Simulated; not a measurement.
# Relaxation around a Br vacancy in Na₃BrO

A Br vacancy in Na₃BrO, a crystal with space group Pm3̄m: charge state +1, in a supercell of 59 atoms. The atoms were relaxed with PBEsol.

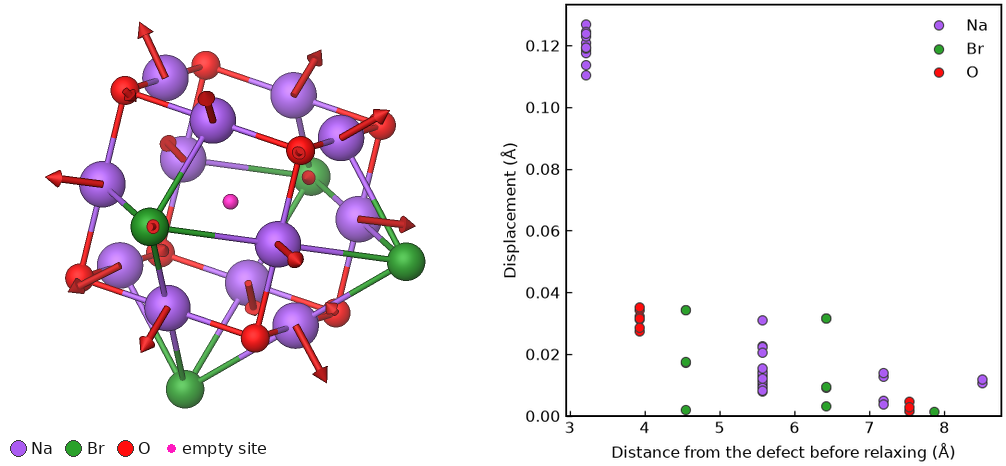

Left: the surroundings of the defect before relaxing, with arrows 12 times as long as the displacements. Right: how far each atom moves.

The nearest neighbours of the empty site are twelve Na. Their distance from it grows from 3.21 to 3.33 Å on average. The largest displacement is 0.13 Å; beyond 4.5 Å, half the shortest distance between a defect and its periodic image, no atom moves by more than 0.04 Å.

Measured cost: 60 s on 4 threads of Arm Neoverse V1, shared host (relaxation of atoms, PBEsol, Na36Br11O12, 59 atoms, charge +1, k-mesh 1×1×1, cutoff 420 eV).
